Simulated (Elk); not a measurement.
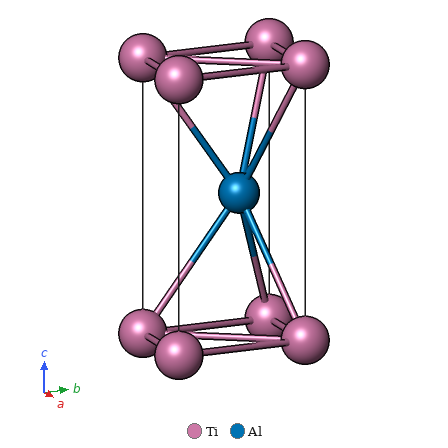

System: TiAl, space group P-6m2 (No. 187). The picture shows the conventional cell.

Structure:
```xyz
2
Lattice="2.8673 0.0000 0.0000 -1.4336 2.4831 0.0000 0.0000 0.0000 4.6781" Properties=species:S:1:pos:R:3 pbc="T T T"
Ti    0.0000    0.0000    0.0000
Al    0.0000    1.6554    2.3390
```

Method: all-electron LAPW DFT, no spin polarisation; energies at scaled volumes of the given cell, shape and fractions fixed, counted from the fit's minimum, third-order Birch-Murnaghan fit (Elk 11.2.3 (patched build)). Level: LDA.

```
         setting             value
          k mesh           11×11×6
     occupations       Fermi–Dirac
  smearing width           0.05 eV
      potentials  APW+lo converged
program settings         rgkmax 10
```

Predict the energy against volume. The volume takes the values 15.65, 15.99, 16.32, 16.65, 16.99, 17.32, 17.65 Å³/atom.

A third-order Birch–Murnaghan fit gives V0 = 15.71 Å³/atom, B0 = 117 GPa and B′ = 3.8. The energy rises from 0.08 meV/atom at volume 15.65 Å³/atom to 72.67 meV/atom at 17.65 Å³/atom.

```csv
volume (Å³/atom),energy (meV/atom)
15.65,0.08
15.99,1.72
16.32,8.11
16.65,18.80
16.99,33.36
17.32,51.43
17.65,72.67
```

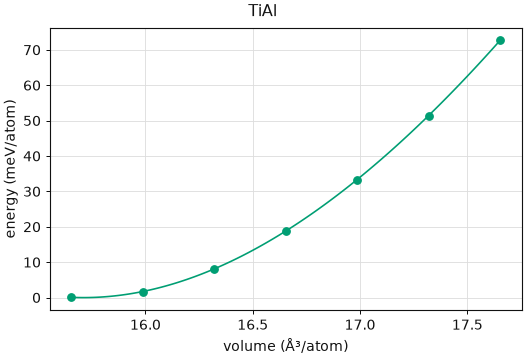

Caveats: the fit and the printed pressures don't fully agree, or the minimum lies near the end of the range; shape and atomic fractions are frozen while scaling, which makes layered, chain and framework solids too stiff.

Run time: the LDA equation of state behind this (2 atoms in its input) took 17 min (wall time) on 2 threads of Intel Xeon 6975P-C (Granite Rapids). The command was `OMP_NUM_THREADS=2 elk`. The host was shared with other jobs.
